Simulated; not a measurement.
# CaS: what the fields show

Input

```
crystal:
  lattice:
    - [-0.1972030298, 2.81718614, 2.5847682834]
    - [2.6199831102, 0.0, 2.3875652536]
    - [2.81718614, 2.81718614, -0.1972030298]
  atoms:
    - { symbol: Ca, position: [0.0, 0.0, 0.0] }
    - { symbol: S, position: [0.5, 0.5, 0.5] }
basis:
  ecutwfc: 420
kpoints:
  mp_grid: { grid: [8, 8, 8] }
hamiltonian:
  xc: pbesol
  pseudopotentials: { kind: paw }
scf:
  occupations: { method: gaussian, width: 0.05 }
output:
  forces: true
  stress: true
  eigenvalues: true
  write_density: true
  write_potential: true
  elf: true
  volumetric_format: npy
```

Launched as:

```sh
dft run input.yaml --threads 1 --pin off --max-ram 2048MiB --backend cpu --events-out ev --progress --plain --runs-dir out
```

Below, planes, directions and counts refer to the conventional cell (a = 5.18 Å, b = 5.63 Å, c = 3.54 Å, α = 90.00°, β = 127.98°, γ = 90.00°).

Space group C2/m; changed on purpose from its base cell (engineering shear strain xz -0.1400, normal strain along z -0.0825); computed pressure about 8 GPa in this cell.

These are results of DFT PBEsol, scalar-relativistic, plane waves, PAW, not measurements.

Core electrons are frozen (PAW), and the valence fields are smoothed inside the atomic spheres.

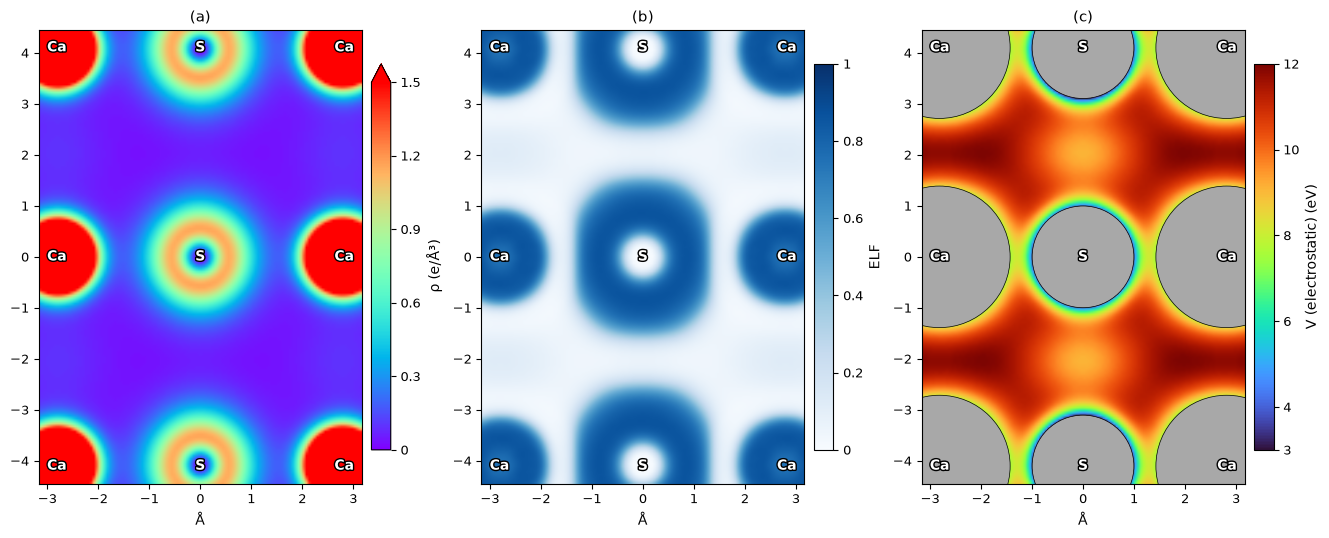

Figure 1. (a) valence charge density (pseudo); (b) electron localisation function; (c) electrostatic potential energy of an electron on the (101̄) plane of the conventional cell. Grey discs cover the atomic cores in the potential map.

> What do the fields say about this system?

- The section cuts through Ca and S sites.
- Ca–S (2.82 Å): ρ is about 0.2 e/Å³ halfway; the ELF peaks at about 0.85 in the valence shell of S, 0.9 Å from its nucleus, and is about 0.25 at the midpoint: an ionic contact with no shared pair.
- Between the atoms the lowest density in this plane is 0.03 e/Å³.
- The features right at Ca lie inside the PAW spheres, where the map follows smoothed inner orbitals and isn't to be read closely.
- Outside the cores the potential energy rises away from the atoms and is highest about 2.0 Å from the nearest atoms; its zero is arbitrary.

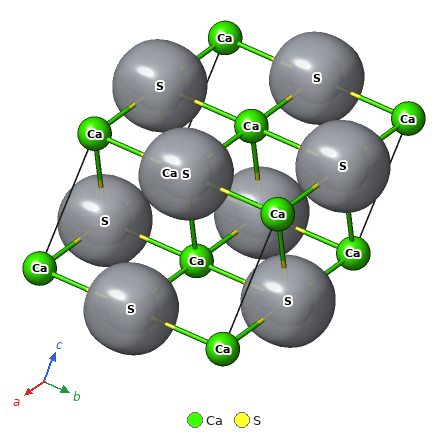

Figure 2. Isosurface of the electron localisation function at 0.8 (grey), seen at an oblique angle. Only the valence region is drawn (cores and ρ < 0.01 e/Å³ removed). Sticks mark near contacts.

> Identify the bonds, lone pairs and shells in this picture.

The surface consists of two regions wrapped around S (the valence shell of each), counted in one cell of 4 atoms. Any copies at cell faces, edges or corners count once. Along the contacts the grid gives the following. Ca–S (2.59 Å): the ELF peaks at about 0.85 in the valence shell of S, 0.8 Å from its nucleus, and is about 0.30 at the midpoint (a closed-shell, largely ionic contact).

> Does the calculation make it a metal, or give it a gap?

It is gapped, with a Kohn–Sham gap of 1.3 eV on the k-point mesh, an upper bound to the gap of this method.

The PBEsol single point behind this (2 atoms in its input) needed 8.4 s of wall time on one thread of Arm Neoverse N1, with a peak memory of 0.34 GiB. The host was shared, so the time is rough. The program was a development build.
